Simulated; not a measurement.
# Run report: SrRh2P3, geometry relaxation (part 1 of 2)

- system: SrRh2P3 (6 atoms in the cell)
- method: DFT PBE, scalar-relativistic, plane waves, PAW, no spin polarisation

The structure was made by a generator, so it may or may not be a known phase. Figures and captions count atoms from 1; the log counts them from 0 in places.

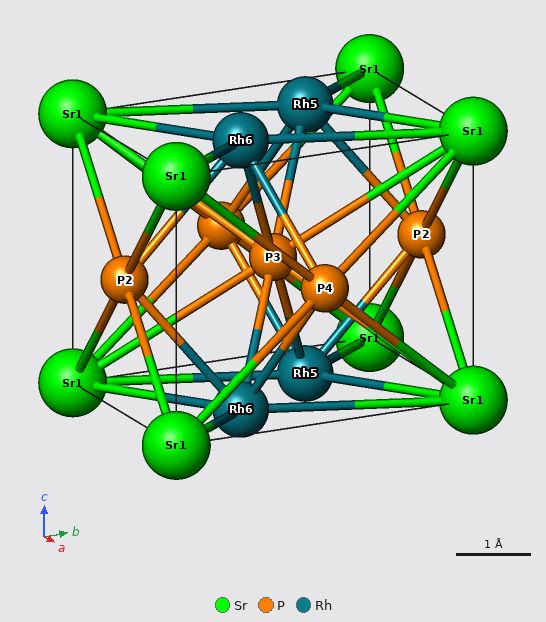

**Figure 1.** The input geometry (ball-and-stick view of the cell of the calculation, seen slightly off an axis; atoms are numbered from 1 in the order of the input).

## Input file
```yaml
crystal:
  lattice:
    - [5.6885918083, 0.0, 0.0]
    - [-2.8442959041, 4.9264650177, 0.0]
    - [0.0, 0.0, 3.7251346661]
  atoms:
    - { symbol: Sr, position: [0.0, 0.0, 0.0] }
    - { symbol: P, position: [0.5, 0.0, 0.5] }
    - { symbol: P, position: [0.5, 0.5, 0.5] }
    - { symbol: P, position: [0.0, 0.5, 0.5] }
    - { symbol: Rh, position: [0.3333333333, 0.6666666667, 0.0] }
    - { symbol: Rh, position: [0.6666666667, 0.3333333333, 0.0] }
basis:
  ecutwfc: 420
kpoints:
  mp_grid: { grid: [12, 12, 10] }
hamiltonian:
  xc: pbe
scf:
  occupations: { method: gaussian, width: 0.1 }
output:
  forces: true
  stress: true
  eigenvalues: true
relax:
  adjacent_minimum: "off"
  f_tol: 0.01
  max_steps: 80
  cell: { stress_tol: 0.05 }
```

Hardware: 1 thread of Arm Neoverse V1, 24 GiB of memory available, shared host.

Run as:
```bash
dft run input.yaml --threads 1 --pin off --max-ram 2048MiB --backend cpu --events-out ev --progress --plain --runs-dir out
```

## What the program printed
```
Engine: dft, aarch64-unknown-linux-gnu
Pseudopotentials: kind: paw
Pseudopotential: Sr, paw, valence charge 10, recommended cutoff 420 eV (normal), Sr.paw
Pseudopotential: P, paw, valence charge 5, recommended cutoff 420 eV (normal), P.paw
Pseudopotential: Rh, paw, valence charge 17, recommended cutoff 420 eV (normal), Rh.paw
Functional definition: PBE
  parameter kappa = 0.804
  parameter beta = 0.06672455060314922
  exchange = pbe_x(kappa = kappa, mu = beta*pi^2/3)
  correlation = pbe_c(beta = beta)
Crystal: 6 atoms, lattice volume = 104.396 Å³
Basis set: ecut = 420 eV, 2065 PW (Γ), exchange–correlation on 80×80×50 points (8 copies of the dense FFT grid, shifted against one another)
Bands: 36, of which v1, the nominal top of the filled ones, is band 30 counted from 1 (29 counted from 0)
Symmetry: 24 space group operations
Space group: P6/mmm (ITA 191), of the structure as read, at distance tolerance 4.7e-5 Å
k-points: 114 of 1440
Non-local potential: Sr, projectors of the file, l = 0: 3, l = 1: 2, l = 2: 2
Non-local potential: P, projectors of the file, l = 0: 2, l = 1: 2, l = 2: 2
Non-local potential: Rh, projectors of the file, l = 0: 3, l = 1: 2, l = 2: 2, l = 3: 1
PAW form: soft (Blöchl's): semilocal exchange-correlation on the pseudo side does not see the compensation charge
PAW one-centre angular grid: Sr, 110 points (default); XC on 64 Gauss nodes
PAW one-centre angular grid: P, 110 points (default); XC on 64 Gauss nodes
PAW one-centre angular grid: Rh, 590 points (default); XC on 64 Gauss nodes
Initial density: superposition of atomic densities (neutral atoms: chi_scale 0, normalization atom), corrected by the library's trained network
Initial wavefunctions: pseudopotential atomic-orbital guess
Functional: x = pbe(κ = 0.804, μ = 0.2195149727645171), c = pbe(β = 0.06672455060314922)
SCF iter   1: F=—  HF=-18619.533025 eV  |F-HF|=—  |Δ(HF+E_count)|=         —  Δρ=8.29e-3  dr2=4.71e-2  ethr=1.77e-3  ⟨swp⟩=8.1  Hψ=20097  notcnv=0
preconditioner: auto → Kerker (q_TF=auto, 2.481 Å⁻¹)  [metal: Δε(μ)=0.009 eV  Ē_g=8.555 eV  σ=0.100 eV  W_gap=0.05  n_scr=26 (ndim 8)  ℏωp=23.3 eV  f_vac=0.000  D(μ)=4.81/eV (n_scr^D=44)]
SCF iter   2: F=—  HF=-18619.531083 eV  |F-HF|=—  |Δ(HF+E_count)|=   1.94e-3  Δρ=4.24e-3  dr2=1.41e-2  ethr=7.99e-5  ⟨swp⟩=2.1  Hψ=6097  notcnv=0  defer=3
SCF iter   3: F=—  HF=-18619.528595 eV  |F-HF|=—  |Δ(HF+E_count)|=   2.49e-3  Δρ=9.84e-4  dr2=1.54e-3  ethr=2.38e-5  ⟨swp⟩=2.4  Hψ=6145  notcnv=0  defer=3
SCF iter   4: F=—  HF=-18619.528452 eV  |F-HF|=—  |Δ(HF+E_count)|=   1.44e-4  Δρ=3.22e-4  dr2=1.77e-4  ethr=2.61e-6  ⟨swp⟩=2.6  Hψ=6252  notcnv=0  defer=4
SCF iter   5: F=—  HF=-18619.528457 eV  |F-HF|=—  |Δ(HF+E_count)|=   5.22e-6  Δρ=1.07e-4  dr2=2.36e-5  ethr=3.00e-7  ⟨swp⟩=2.4  Hψ=6220  notcnv=0  defer=5
SCF iter   6: F=—  HF=-18619.528429 eV  |F-HF|=—  |Δ(HF+E_count)|=   2.76e-5  Δρ=3.32e-5  dr2=2.72e-6  ethr=4.00e-8  ⟨swp⟩=2.1  Hψ=6248  notcnv=0  defer=6
SCF iter   7: F=—  HF=-18619.528429 eV  |F-HF|=—  |Δ(HF+E_count)|=   3.32e-7  Δρ=1.27e-5  dr2=4.39e-7  ethr=4.61e-9  ⟨swp⟩=2.3  Hψ=6347  notcnv=0  defer=6
SCF iter   8: F=-18619.528429 eV  HF=-18619.528429 eV  |F-HF|=2.49e-8  |Δ(HF+E_count)|=   7.80e-8  Δρ=3.23e-6  dr2=3.21e-8  ethr=1.69e-10  ⟨swp⟩=11.1  Hψ=19178  notcnv=0
SCF 1 converged in 8 iterations: F = -18619.528429 eV  dr2 = 3.21e-8
  greatest PAW one-centre occupation: 1.000 electrons in one spin orbital (limit 2), on the Rh atom at site 5 (counted from 0), in its partial waves of l = 0
relax step   1: F+E_penalty+E_count = -18619.52842877 eV  Δ(F+E_penalty+E_count) = +0.000e0 eV  max|allowed force component| = 4.086e-17 eV/Å  Δτ_max = 0.0000 Å  P = -0.340 GPa  Ω = 104.396 Å³  (8 SCF iters, dr2 threshold 1.00e-7 eV, accepted)
Crystal: 6 atoms, lattice volume = 104.001 Å³
Basis set: ecut = 420 eV, 2041 PW (Γ), exchange–correlation on 80×80×50 points (8 copies of the dense FFT grid, shifted against one another)
Initial density: handed on by an earlier stage of this run
Initial wavefunctions: those handed on with the density
iter 1 solved again at ethr=8.57e-7 eV; its pass at ethr=3.10e-3 eV (dr2=5.06e-4 eV) is discarded
SCF iter   1: F=—  HF=-18619.529100 eV  |F-HF|=—  |Δ(HF+E_count)|=         —  Δρ=4.98e-4  dr2=5.10e-4  ethr=8.57e-7  ⟨swp⟩=2.9  Hψ=20608  notcnv=0
preconditioner: auto → Kerker (q_TF=auto, 2.482 Å⁻¹)  [metal: Δε(μ)=0.011 eV  Ē_g=8.562 eV  σ=0.100 eV  W_gap=0.06  n_scr=26 (ndim 8)  ℏωp=23.3 eV  f_vac=0.000  D(μ)=4.78/eV (n_scr^D=44)]
SCF iter   2: F=—  HF=-18619.529038 eV  |F-HF|=—  |Δ(HF+E_count)|=   6.22e-5  Δρ=2.00e-4  dr2=1.14e-4  ethr=8.57e-7  ⟨swp⟩=1.1  Hψ=4124  notcnv=0
SCF iter   3: F=—  HF=-18619.528984 eV  |F-HF|=—  |Δ(HF+E_count)|=   5.44e-5  Δρ=6.65e-5  dr2=1.75e-5  ethr=1.93e-7  ⟨swp⟩=1.8  Hψ=4417  notcnv=0
SCF iter   4: F=—  HF=-18619.528978 eV  |F-HF|=—  |Δ(HF+E_count)|=   5.49e-6  Δρ=2.26e-5  dr2=7.82e-7  ethr=2.97e-8  ⟨swp⟩=2.0  Hψ=5621  notcnv=0
iter 5 did not close the SCF: its close was put off for the readings that it lacked (scf_convergence_deferred on its scf_iter line)
SCF iter   5: F=-18619.528978 eV  HF=-18619.528978 eV  |F-HF|=4.71e-8  |Δ(HF+E_count)|=   1.69e-7  Δρ=7.51e-6  dr2=6.22e-8  ethr=1.33e-9  ⟨swp⟩=2.0  Hψ=5914  notcnv=0
SCF iter   6: F=-18619.528978 eV  HF=-18619.528978 eV  |F-HF|=9.90e-10  |Δ(HF+E_count)|=   7.04e-9  Δρ=1.43e-6  dr2=2.08e-9  ethr=1.05e-10  ⟨swp⟩=5.0  Hψ=17007  notcnv=0
SCF 2 converged in 6 iterations: F = -18619.528978 eV  dr2 = 2.08e-9
relax step   2: F+E_penalty+E_count = -18619.52897815 eV  Δ(F+E_penalty+E_count) = -5.494e-4 eV  max|allowed force component| = 2.313e-17 eV/Å  Δτ_max = 0.0000 Å  P = +0.025 GPa  Ω = 104.001 Å³  energy of the carried Pulay correction = +9.569e-5 eV  (6 SCF iters, dr2 threshold 3.30e-7 eV, accepted)
Crystal: 6 atoms, lattice volume = 104.000 Å³
iter 1 solved again at ethr=6.37e-9 eV; its pass at ethr=3.10e-3 eV (dr2=3.76e-6 eV) is discarded
SCF iter   1: F=—  HF=-18619.529016 eV  |F-HF|=—  |Δ(HF+E_count)|=         —  Δρ=5.30e-5  dr2=3.41e-6  ethr=6.37e-9  ⟨swp⟩=3.0  Hψ=23242  notcnv=0
preconditioner: auto → Kerker (q_TF=auto, 2.482 Å⁻¹)  [metal: Δε(μ)=0.010 eV  Ē_g=8.562 eV  σ=0.100 eV  W_gap=0.06  n_scr=26 (ndim 8)  ℏωp=23.3 eV  f_vac=0.000  D(μ)=4.79/eV (n_scr^D=44)]
SCF iter   2: F=—  HF=-18619.528985 eV  |F-HF|=—  |Δ(HF+E_count)|=   3.05e-5  Δρ=2.49e-5  dr2=8.62e-7  ethr=5.79e-9  ⟨swp⟩=1.1  Hψ=4114  notcnv=0
SCF iter   3: F=—  HF=-18619.528985 eV  |F-HF|=—  |Δ(HF+E_count)|=   1.31e-7  Δρ=4.96e-6  dr2=4.80e-8  ethr=1.46e-9  ⟨swp⟩=2.3  Hψ=5819  notcnv=0
iter 4 did not close the SCF: its close was put off for the readings that it lacked (scf_convergence_deferred on its scf_iter line)
SCF iter   4: F=-18619.528985 eV  HF=-18619.528985 eV  |F-HF|=6.22e-10  |Δ(HF+E_count)|=   1.10e-8  Δρ=1.47e-6  dr2=2.75e-9  ethr=8.13e-11  ⟨swp⟩=2.1  Hψ=6197  notcnv=0
iter 5 did not close the SCF: its close was put off for the readings that it lacked (scf_convergence_deferred on its scf_iter line)
SCF iter   5: F=-18619.528985 eV  HF=-18619.528985 eV  |F-HF|=2.18e-11  |Δ(HF+E_count)|=  1.20e-10  Δρ=4.38e-7  dr2=2.95e-10  ethr=4.67e-12  ⟨swp⟩=2.1  Hψ=6422  notcnv=0
SCF iter   6: F=-18619.528985 eV  HF=-18619.528985 eV  |F-HF|=1.09e-11  |Δ(HF+E_count)|=  3.64e-11  Δρ=1.64e-7  dr2=4.38e-11  ethr=1.00e-12  ⟨swp⟩=3.0  Hψ=12832  notcnv=0
SCF 3 converged in 6 iterations: F = -18619.528985 eV  dr2 = 4.38e-11
relax step   3: F+E_penalty+E_count = -18619.52898497 eV  Δ(F+E_penalty+E_count) = -6.818e-6 eV  max|allowed force component| = 3.701e-17 eV/Å  Δτ_max = 0.0000 Å  P = +0.012 GPa  Ω = 104.000 Å³  energy of the carried Pulay correction = +9.292e-5 eV  (6 SCF iters, dr2 threshold 1.20e-8 eV, accepted)
Initial wavefunctions: pseudopotential atomic-orbital guess (no wavefunctions were taken with the density)
iter 1 solved again at ethr=1.95e-6 eV; its pass at ethr=3.10e-3 eV (dr2=1.15e-3 eV) is discarded
SCF iter   1: F=—  HF=-18619.528926 eV  |F-HF|=—  |Δ(HF+E_count)|=         —  Δρ=7.10e-6  dr2=2.06e-8  ethr=1.95e-6  ⟨swp⟩=3.2  Hψ=30420  notcnv=0
eigensolver tolerance schedule: the retry pair's looser diagonalisation over-reported the residual by 55790.17 of it (diagonalisation noise at an unbounded share of the residual, at the tolerance the schedule requests for it); recorded, not acted on — ethr = c·dr2/N_el stays at c = 1.0e-1
SCF iter   2: F=—  HF=-18619.528895 eV  |F-HF|=—  |Δ(HF+E_count)|=   3.03e-5  Δρ=3.54e-6  dr2=4.22e-9  ethr=3.49e-11  ⟨swp⟩=4.7  Hψ=13619  notcnv=0
SCF iter   3: F=—  HF=-18619.528895 eV  |F-HF|=—  |Δ(HF+E_count)|=   1.10e-9  Δρ=2.14e-6  dr2=1.60e-9  ethr=7.14e-12  ⟨swp⟩=1.3  Hψ=4146  notcnv=0
iter 4 did not close the SCF: its close was put off for the readings that it lacked (scf_convergence_deferred on its scf_iter line)
SCF iter   4: F=-18619.528895 eV  HF=-18619.528895 eV  |F-HF|=3.27e-11  |Δ(HF+E_count)|=  6.84e-10  Δρ=1.48e-7  dr2=4.31e-11  ethr=2.71e-12  ⟨swp⟩=2.1  Hψ=6793  notcnv=0
iter 5 did not close the SCF: its close was put off for the readings that it lacked (scf_convergence_deferred on its scf_iter line)
SCF iter   5: F=-18619.528895 eV  HF=-18619.528895 eV  |F-HF|=3.64e-12  |Δ(HF+E_count)|=  3.64e-12  Δρ=7.21e-8  dr2=8.53e-12  ethr=1.00e-12  ⟨swp⟩=1.1  Hψ=4119  notcnv=0
iter 6 did not close the SCF: its close was put off for the readings that it lacked (scf_convergence_deferred on its scf_iter line)
SCF iter   6: F=-18619.528895 eV  HF=-18619.528895 eV  |F-HF|=0.00e0  |Δ(HF+E_count)|=  3.64e-12  Δρ=3.87e-8  dr2=1.52e-12  ethr=1.00e-12  ⟨swp⟩=1.1  Hψ=4117  notcnv=0
iter 7 did not close the SCF: its close was put off for the readings that it lacked (scf_convergence_deferred on its scf_iter line)
SCF iter   7: F=-18619.528895 eV  HF=-18619.528895 eV  |F-HF|=3.64e-12  |Δ(HF+E_count)|=    0.00e0  Δρ=4.36e-9  dr2=9.70e-15  ethr=1.00e-12  ⟨swp⟩=1.1  Hψ=4113  notcnv=0
SCF iter   8: F=-18619.528895 eV  HF=-18619.528895 eV  |F-HF|=3.64e-12  |Δ(HF+E_count)|=    0.00e0  Δρ=1.81e-9  dr2=1.48e-15  ethr=1.00e-12  ⟨swp⟩=3.8  Hψ=13559  notcnv=0
SCF 4 converged in 8 iterations: F = -18619.528895 eV  dr2 = 1.48e-15
relax step   4: F+E_penalty+E_count = -18619.52889523 eV  Δ(F+E_penalty+E_count) = +8.974e-5 eV  max|allowed force component| = 4.009e-17 eV/Å  Δτ_max = 0.0000 Å  P = +0.011 GPa  Ω = 104.000 Å³  stress off target by 3.25e-2 GPa  SCF on the basis re-selected at this cell (its energy is not comparable with the rows above)  (8 SCF iters)
```

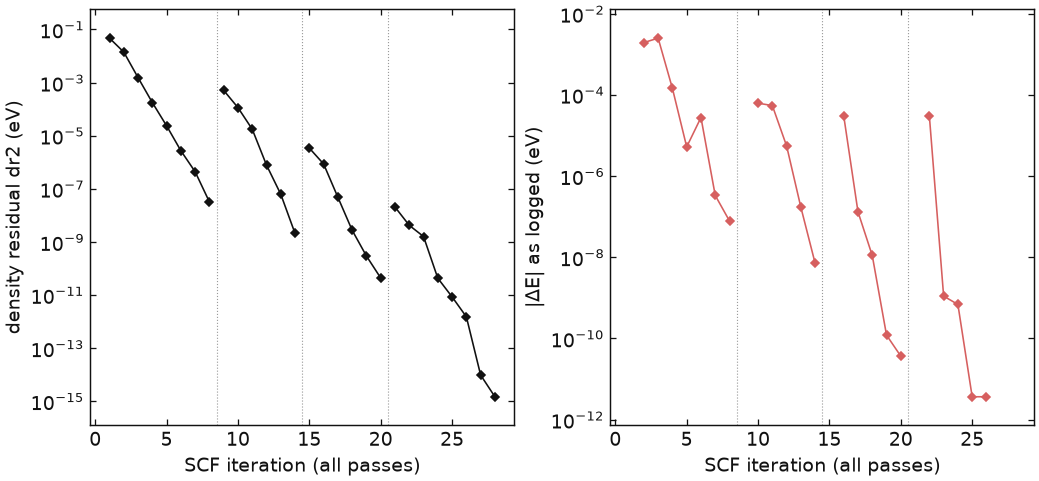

**Figure 2.** Convergence of the self-consistent field: density residual dr2 and size of the energy change against the SCF iteration. The dotted lines part the SCF passes of the relaxation: geometry steps, rejected trials and re-solves on a re-selected basis. The passes take 8, 6, 6 and 8 iterations.

Time and hardware: the PBE cell relaxation behind this (6 atoms in its input) took 1.9 min on one thread of Arm Neoverse V1. The machine was shared, so the time is rough. The program was a development build.
